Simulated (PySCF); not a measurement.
**Energy and gradient calculation of Si₂H₄F₂**

The run: energy and gradient calculation of Si₂H₄F₂, SMILES F[SiH2][SiH2]F. Method and program: PBE0/def2-SVP, RKS (PySCF 2.14.0).

The geometry comes from this level: PBE0-D4/def2-TZVP. Figures and captions count atoms from 1; the log counts them from 0 in places.

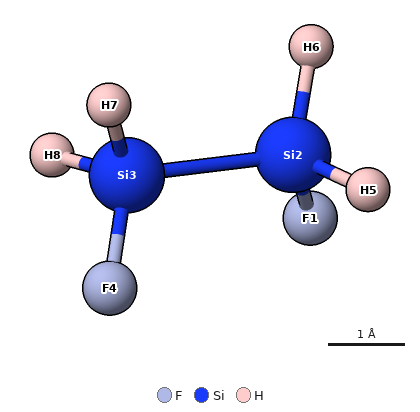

The input geometry (ball-and-stick view, seen at a tilt; atoms are numbered from 1 in the order of the input).

## Results in brief

| quantity | value |
| --- | --- |
| outcome | converged |
| total energy | −780.386024 hartree |
| basis functions | 84 |
| largest force | 0.928 eV/Å |
| HOMO | −8.40 eV |
| LUMO | −0.66 eV |
| dipole moment | 1.85 D |
| hardware | 1 thread of Intel Xeon @ 2.50GHz (Skylake/Cascade Lake), 189 GiB of memory available, shared host |
| wall time | 47 s |
| peak memory | 0.82 GiB |

## Input file (input.py)
```python
from pyscf import gto, dft

mol = gto.M(
    atom=[
    ('F', (-1.934800, 1.205800, -0.274500)),
    ('Si', (-0.357800, 1.128100, 0.012400)),
    ('Si', (0.358600, -1.109600, 0.044100)),
    ('F', (0.281000, -1.742000, -1.428800)),
    ('H', (0.340100, 1.914200, -1.037000)),
    ('H', (-0.099800, 1.743700, 1.341600)),
    ('H', (1.774800, -1.164000, 0.495400)),
    ('H', (-0.477100, -1.941900, 0.946800)),
],
    basis='def2-svp',
    verbose=4,
    max_memory=1860,
)

calc0 = dft.RKS(mol, xc='pbe0')
calc0.grids.level = 5
calc0.conv_tol = 1e-10
calc0.kernel()
if not calc0.converged:
    calc0 = calc0.newton().run(calc0.mo_coeff, calc0.mo_occ)

e_final = calc0.e_tot
print(f'total energy: {e_final:.8f} hartree')
grad = calc0.nuc_grad_method().kernel()
calc0.analyze()
```

Launched with:
```bash
OMP_NUM_THREADS=1 python input.py
```

## The program's output
```
PySCF version 2.14.0

[INPUT] num. atoms = 8
[INPUT] num. electrons = 50
[INPUT] charge = 0
[INPUT] spin (= nelec alpha-beta = 2S) = 0
[INPUT] symmetry False subgroup None
[INPUT] Mole.unit = angstrom
[INPUT] Symbol           X                Y                Z      unit          X                Y                Z       unit  Magmom
[INPUT]  1 F     -1.934800000000   1.205800000000  -0.274500000000 AA   -3.656242105808   2.278631761001  -0.518729821193 Bohr   0.0
[INPUT]  2 Si    -0.357800000000   1.128100000000   0.012400000000 AA   -0.676144007369   2.131800041122   0.023432603945 Bohr   0.0
[INPUT]  3 Si     0.358600000000  -1.109600000000   0.044100000000 AA    0.677655788269  -2.096840107817   0.083336922093 Bohr   0.0
[INPUT]  4 F      0.281000000000  -1.742000000000  -1.428800000000 AA    0.531013041003  -3.291902908992  -2.700040686779 Bohr   0.0
[INPUT]  5 H      0.340100000000   1.914200000000  -1.037000000000 AA    0.642695854965   3.617313747642  -1.959645991174 Bohr   0.0
[INPUT]  6 H     -0.099800000000   1.743700000000   1.341600000000 AA   -0.188594667232   3.295115443404   2.535256568716 Bohr   0.0
[INPUT]  7 H      1.774800000000  -1.164000000000   0.495400000000 AA    3.353885925878  -2.199641208994   0.936170322110 Bohr   0.0
[INPUT]  8 H     -0.477100000000  -1.941900000000   0.946800000000 AA   -0.901588334030  -3.669659161293   1.789192694738 Bohr   0.0

nuclear repulsion = 221.605032088568
number of shells = 40
number of NR pGTOs = 148
number of NR cGTOs = 84
basis = def2-svp
ecp = {}

******** <class 'pyscf.dft.rks.RKS'> ********
method = RKS
initial guess = minao
damping factor = 0
level_shift factor = 0
DIIS = <class 'pyscf.scf.diis.CDIIS'>
diis_start_cycle = 1
diis_space = 8
diis_damp = 0
SCF conv_tol = 1e-10
SCF conv_tol_grad = None
SCF max_cycles = 50
direct_scf = True
direct_scf_tol = 1e-13
XC library pyscf.dft.libxc version 7.0.0
    S. Lehtola, C. Steigemann, M. J.T. Oliveira, and M. A.L. Marques.,  SoftwareX 7, 1–5 (2018)
XC functionals = pbe0
radial grids:
    Treutler-Ahlrichs [JCP 102, 346 (1995); DOI:10.1063/1.469408] (M4) radial grids

becke partition: Becke, JCP 88, 2547 (1988); DOI:10.1063/1.454033
pruning grids: <function nwchem_prune>
grids dens level: 5
symmetrized grids: False
atomic radii adjust function: <function treutler_atomic_radii_adjust>
small_rho_cutoff = 0
Set gradient conv threshold to 1e-05
Initial guess from minao.
tot grids = 269024
init E= -780.376112863554
  HOMO = -0.302646483056796  LUMO = -0.0632644596588916  gap/eV = 6.51392
cycle= 1 E= -780.29019327011  delta_E= 0.0859  |g|= 0.739  |ddm|= 2.57
  HOMO = -0.276111965516015  LUMO = -0.0353424282691561  gap/eV = 6.55167
cycle= 2 E= -780.134985505517  delta_E= 0.155  |g|= 1.22  |ddm|= 1.61
  HOMO = -0.310048160579679  LUMO = -0.0264584118725182  gap/eV = 7.71687
cycle= 3 E= -780.385840460704  delta_E= -0.251  |g|= 0.0265  |ddm|= 1.04
  HOMO = -0.306964644596346  LUMO = -0.0228094556183556  gap/eV = 7.73226
cycle= 4 E= -780.385993462641  delta_E= -0.000153  |g|= 0.0101  |ddm|= 0.0475
  HOMO = -0.309039728901446  LUMO = -0.0243588231063403  gap/eV = 7.74656
cycle= 5 E= -780.386023809766  delta_E= -3.03e-05  |g|= 0.00104  |ddm|= 0.0159
  HOMO = -0.308710182477864  LUMO = -0.0240824809861828  gap/eV = 7.74511
cycle= 6 E= -780.386024227278  delta_E= -4.18e-07  |g|= 0.000183  |ddm|= 0.00186
  HOMO = -0.308744431929897  LUMO = -0.0241093417106195  gap/eV = 7.74532
cycle= 7 E= -780.386024237622  delta_E= -1.03e-08  |g|= 3.17e-05  |ddm|= 0.000222
  HOMO = -0.308747288897127  LUMO = -0.024111355666891  gap/eV = 7.74534
cycle= 8 E= -780.386024237819  delta_E= -1.98e-10  |g|= 8.45e-06  |ddm|= 3.98e-05
  HOMO = -0.308747526310067  LUMO = -0.0241115402305367  gap/eV = 7.74534
cycle= 9 E= -780.386024237835  delta_E= -1.52e-11  |g|= 3.62e-06  |ddm|= 9.27e-06
  HOMO = -0.30874743338408  LUMO = -0.0241114633440023  gap/eV = 7.74534
```

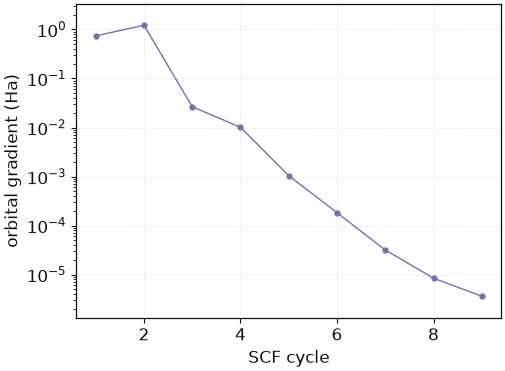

Convergence of the self-consistent field: orbital gradient against the SCF cycle. The residual falls almost steadily, with no more than small rises.

```
Extra cycle  E= -780.386024237828  delta_E= 6.14e-12  |g|= 5.2e-06  |ddm|= 6.56e-06
converged SCF energy = -780.386024237828
total energy: -780.38602424 hartree

******** <class 'pyscf.grad.rks.Gradients'> for <class 'pyscf.dft.rks.RKS'> ********
unit = Eh/Bohr
grid_response = False
--------------- RKS gradients ---------------
         x                y                z
0 F     0.0177732585    -0.0000928639     0.0031530857
1 Si    -0.0151007687     0.0020705823    -0.0024823891
2 Si    -0.0001136277    -0.0071693136    -0.0136342826
3 F     0.0010345143     0.0063915219     0.0168227680
4 H    -0.0017856219    -0.0009561895     0.0016892688
5 H    -0.0009674994    -0.0007814370    -0.0023523198
6 H    -0.0023637175    -0.0003358542    -0.0011903505
7 H     0.0015291762     0.0008813612    -0.0020032724
----------------------------------------------
**** SCF Summaries ****
Total Energy =                        -780.386024237828451
Nuclear Repulsion Energy =             221.605032088568066
One-electron Energy =                -1524.713131694161575
Two-electron Energy =                  522.722075367765115
Two-electron Coulomb Energy =          586.629959323091384
DFT Exchange-Correlation Energy =      -63.907883955326270
HOMO-LUMO gap [eV] =                     7.745339255937699
**** MO energy ****
MO #1   energy= -66.284232556043   occ= 2
MO #2   energy= -66.2841736270025  occ= 2
MO #3   energy= -24.7640283613807  occ= 2
MO #4   energy= -24.7640001989494  occ= 2
MO #5   energy= -5.37592857342045  occ= 2
MO #6   energy= -5.37590202909424  occ= 2
MO #7   energy= -3.71541672101383  occ= 2
MO #8   energy= -3.71534699299082  occ= 2
MO #9   energy= -3.71190698014746  occ= 2
MO #10  energy= -3.71163984733493  occ= 2
MO #11  energy= -3.71160399176969  occ= 2
MO #12  energy= -3.71142889469952  occ= 2
MO #13  energy= -1.19731792265975  occ= 2
MO #14  energy= -1.19661429203615  occ= 2
MO #15  energy= -0.602547278507749 occ= 2
MO #16  energy= -0.55807888350021  occ= 2
MO #17  energy= -0.477131605708653 occ= 2
MO #18  energy= -0.471092631793536 occ= 2
MO #19  energy= -0.469100770219625 occ= 2
MO #20  energy= -0.462012369855527 occ= 2
MO #21  energy= -0.461477090537169 occ= 2
MO #22  energy= -0.435831962734849 occ= 2
MO #23  energy= -0.364371662780982 occ= 2
MO #24  energy= -0.359684201059753 occ= 2
MO #25  energy= -0.30874743338408  occ= 2
MO #26  energy= -0.0241114633440023 occ= 0
MO #27  energy= -0.00827995393610781 occ= 0
MO #28  energy= 0.0591180461792336 occ= 0
MO #29  energy= 0.0833900182405873 occ= 0
MO #30  energy= 0.0839936935936393 occ= 0
MO #31  energy= 0.0999564238125039 occ= 0
MO #32  energy= 0.116382387752974  occ= 0
MO #33  energy= 0.198435010697138  occ= 0
MO #34  energy= 0.268711741083638  occ= 0
MO #35  energy= 0.281730448436296  occ= 0
MO #36  energy= 0.305859482405992  occ= 0
MO #37  energy= 0.330117633275203  occ= 0
MO #38  energy= 0.393214467849804  occ= 0
MO #39  energy= 0.405759603275215  occ= 0
MO #40  energy= 0.435550527094438  occ= 0
MO #41  energy= 0.462117039913887  occ= 0
MO #42  energy= 0.490103417801947  occ= 0
MO #43  energy= 0.503334552898764  occ= 0
MO #44  energy= 0.516754565030839  occ= 0
MO #45  energy= 0.539899154607916  occ= 0
MO #46  energy= 0.548980582680615  occ= 0
MO #47  energy= 0.587460174236184  occ= 0
MO #48  energy= 0.604968963375406  occ= 0
MO #49  energy= 0.667043602573673  occ= 0
MO #50  energy= 0.835757320879562  occ= 0
MO #51  energy= 0.861277382555438  occ= 0
MO #52  energy= 0.883828643088019  occ= 0
MO #53  energy= 0.912443861728024  occ= 0
MO #54  energy= 0.961890596811894  occ= 0
MO #55  energy= 1.25401171458873   occ= 0
MO #56  energy= 1.25868592191627   occ= 0
MO #57  energy= 1.27479385508913   occ= 0
MO #58  energy= 1.28272667298144   occ= 0
MO #59  energy= 1.28301766652743   occ= 0
MO #60  energy= 1.29653764861058   occ= 0
MO #61  energy= 1.46587507981452   occ= 0
MO #62  energy= 1.49086823260855   occ= 0
MO #63  energy= 1.53769046179092   occ= 0
MO #64  energy= 1.54616841246753   occ= 0
MO #65  energy= 1.58557360897489   occ= 0
MO #66  energy= 1.59850557571915   occ= 0
MO #67  energy= 1.67691214748738   occ= 0
MO #68  energy= 1.68037386340715   occ= 0
MO #69  energy= 1.77760441929372   occ= 0
MO #70  energy= 1.79587629774085   occ= 0
MO #71  energy= 2.03100496160811   occ= 0
MO #72  energy= 2.04730330706612   occ= 0
MO #73  energy= 2.16555897058137   occ= 0
MO #74  energy= 2.20175490955837   occ= 0
MO #75  energy= 3.0796238712641    occ= 0
MO #76  energy= 3.08387399206363   occ= 0
MO #77  energy= 3.08627184197717   occ= 0
MO #78  energy= 3.08696434385936   occ= 0
MO #79  energy= 3.15459534747867   occ= 0
MO #80  energy= 3.16666021608884   occ= 0
MO #81  energy= 3.16702964151383   occ= 0
MO #82  energy= 3.17615349701871   occ= 0
MO #83  energy= 3.54059276239983   occ= 0
MO #84  energy= 3.54996671298621   occ= 0
 ** Mulliken pop on meta-lowdin orthogonal AOs  **
 ** Mulliken pop  **
pop of  0 F 1s            1.99996
pop of  0 F 2s            1.83232
pop of  0 F 3s            0.00171
pop of  0 F 2px           1.78029
pop of  0 F 2py           1.92798
pop of  0 F 2pz           1.92089
pop of  0 F 3px           0.00053
pop of  0 F 3py           0.00166
pop of  0 F 3pz           0.00125
pop of  0 F 3dxy          0.00097
pop of  0 F 3dyz          0.00004
pop of  0 F 3dz^2         0.00068
pop of  0 F 3dxz          0.00111
pop of  0 F 3dx2-y2       0.00195
pop of  1 Si 1s           1.99999
pop of  1 Si 2s           1.99984
pop of  1 Si 3s           1.06826
pop of  1 Si 4s           0.00931
pop of  1 Si 2px          1.99986
pop of  1 Si 2py          1.99989
pop of  1 Si 2pz          1.99990
pop of  1 Si 3px          0.41635
pop of  1 Si 3py          0.90093
pop of  1 Si 3pz          0.84674
pop of  1 Si 4px          0.01335
pop of  1 Si 4py          0.01226
pop of  1 Si 4pz          0.01213
pop of  1 Si 3dxy         0.01564
pop of  1 Si 3dyz         0.00407
pop of  1 Si 3dz^2        0.00846
pop of  1 Si 3dxz         0.01346
pop of  1 Si 3dx2-y2      0.00966
pop of  2 Si 1s           1.99999
pop of  2 Si 2s           1.99984
pop of  2 Si 3s           1.06825
pop of  2 Si 4s           0.00931
pop of  2 Si 2px          1.99990
pop of  2 Si 2py          1.99989
pop of  2 Si 2pz          1.99986
pop of  2 Si 3px          0.86081
pop of  2 Si 3py          0.83595
pop of  2 Si 3pz          0.46726
pop of  2 Si 4px          0.01250
pop of  2 Si 4py          0.01226
pop of  2 Si 4pz          0.01299
pop of  2 Si 3dxy         0.00560
pop of  2 Si 3dyz         0.00905
pop of  2 Si 3dz^2        0.01192
pop of  2 Si 3dxz         0.01362
pop of  2 Si 3dx2-y2      0.01110
pop of  3 F 1s            1.99996
pop of  3 F 2s            1.83233
pop of  3 F 3s            0.00171
pop of  3 F 2px           1.92537
pop of  3 F 2py           1.90341
pop of  3 F 2pz           1.80038
pop of  3 F 3px           0.00128
pop of  3 F 3py           0.00159
pop of  3 F 3pz           0.00056
pop of  3 F 3dxy          0.00018
pop of  3 F 3dyz          0.00155
pop of  3 F 3dz^2         0.00201
pop of  3 F 3dxz          0.00083
pop of  3 F 3dx2-y2       0.00019
pop of  4 H 1s            1.08746
pop of  4 H 2s            0.00471
pop of  4 H 2px           0.00074
pop of  4 H 2py           0.00121
pop of  4 H 2pz           0.00210
pop of  5 H 1s            1.09370
pop of  5 H 2s            0.00456
pop of  5 H 2px           0.00019
pop of  5 H 2py           0.00078
pop of  5 H 2pz           0.00306
pop of  6 H 1s            1.09370
pop of  6 H 2s            0.00456
pop of  6 H 2px           0.00361
pop of  6 H 2py           0.00008
pop of  6 H 2pz           0.00035
pop of  7 H 1s            1.08747
pop of  7 H 2s            0.00471
pop of  7 H 2px           0.00129
pop of  7 H 2py           0.00151
pop of  7 H 2pz           0.00126
 ** Mulliken atomic charges  **
charge of    0F =     -0.47135
charge of    1Si =      0.66988
charge of    2Si =      0.66989
charge of    3F =     -0.47136
charge of    4H =     -0.09623
charge of    5H =     -0.10229
charge of    6H =     -0.10230
charge of    7H =     -0.09624
Dipole moment(X, Y, Z, Debye):  1.23378,  0.41378,  1.31263
```

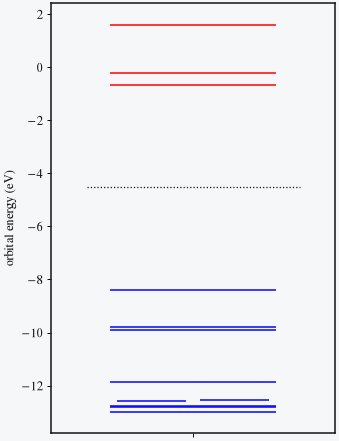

Orbital energies near the frontier; the dotted line parts filled from empty levels, and levels within 0.02 eV of each other stand side by side. Highest filled −8.40 eV, lowest empty −0.66 eV, 7.74 eV apart.
